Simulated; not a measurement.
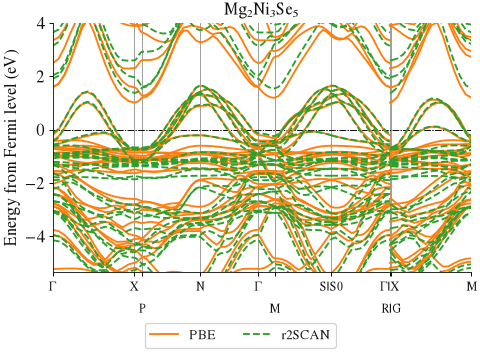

Band structures of Mg₂Ni₃Se₅, space group I4/mmm (No. 139), 10 atoms in the cell, by two methods on the same cell. Each is counted from its own Fermi level.

**What changes from one method to the other?**

Both give a metal. The 12 bands that come within 1 eV of the Fermi level differ by 0.14 eV on average and by 0.28 eV at most (at G).

Settings. PBE: DFT PBE, scalar-relativistic, plane waves, PAW, no spin polarisation, 14×14×14 k mesh, 420 eV cutoff, Gaussian smearing of 0.1 eV. r2SCAN: DFT r2SCAN, scalar-relativistic, plane waves, PAW, no spin polarisation, 14×14×14 k mesh, 500 eV cutoff, Gaussian smearing of 0.1 eV.

The run has no spin polarisation, so a magnetic state may lie lower. The structure is an invented one, so it need not be a known or stable phase.

Timing: of two timed runs behind this (inputs of 10 atoms), the shorter needed 6.6 min of wall time and the longer 9.9 min, on 4 threads of Intel Xeon at 2.5 GHz (Skylake/Cascade Lake). The hosts were shared, and the program was a development build.
